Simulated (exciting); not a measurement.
# X-ray absorption near the Ga K edge of GaS, electron and core hole interacting

GaS in the trigonal space group R3̄m; a = 3.604 Å and c = 23.968 Å. The absorbing Ga atom has three S at 2.34 Å and one Ga at 2.44 Å as nearest neighbours. The all-electron program exciting solved the Bethe–Salpeter equation for the Ga K edge on LDA bands, with 31 empty bands on 3 × 3 × 3 k-points and a Lorentzian half width of 0.91 eV. The curves differ in how much of the interaction between the excited electron and the core hole they keep.

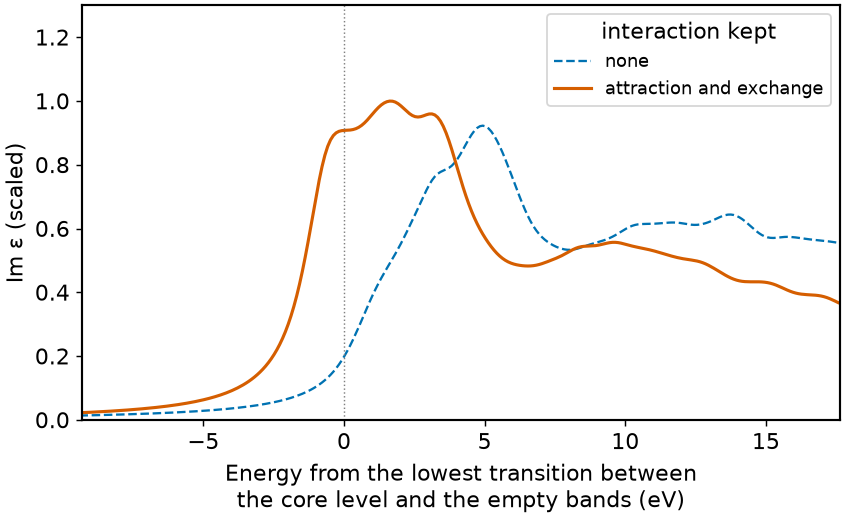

In the range drawn the curve without any interaction is highest at 4.9 eV, the one with the full interaction at 1.7 and 3.1 eV. Of the absorption drawn, the part below 3 eV rises from 16 to 38 %: the attraction between the electron and the hole moves weight down. The first bright line lies 1.2 eV below the plot's zero: there the electron is bound to the core hole, though the broadening merges the line with its neighbours. On 27 k-points such energies aren't converged. Leaving out the exchange part of the interaction changes the curve by at most 1 % of its height. Small wiggles at higher energy come partly from the coarse mesh. Absolute edge energies aren't given, since Kohn–Sham levels miss them by far. Whether GaS takes this structure at room conditions isn't tested here.

Values given without a source come from calculations.

Measured cost of this study's runs, whether or not they are used above (exciting, LDA, LAPW, GaS, 4 atoms, k-mesh 3×3×3), on shared hosts:

| run | empty bands | hardware | runs | wall time |
| --- | --- | --- | --- | --- |
| SCF | – | 4 MPI ranks of Intel Xeon at 2.70GHz | 2 | 33 to 34 s each |
| core-level BSE | 31 | 4 MPI ranks of Intel Xeon at 2.70GHz | 1 | 15 min |
| independent-particle core spectrum, from stored matrix elements | 31 | 4 threads of Intel Xeon at 2.70GHz | 1 | 3 s |
| core-level BSE without exchange, from stored matrix elements | 31 | 4 threads of Intel Xeon at 2.70GHz | 1 | 9 s |

Each time is that of one step. Some steps read the files of earlier runs, which need not all be listed here.
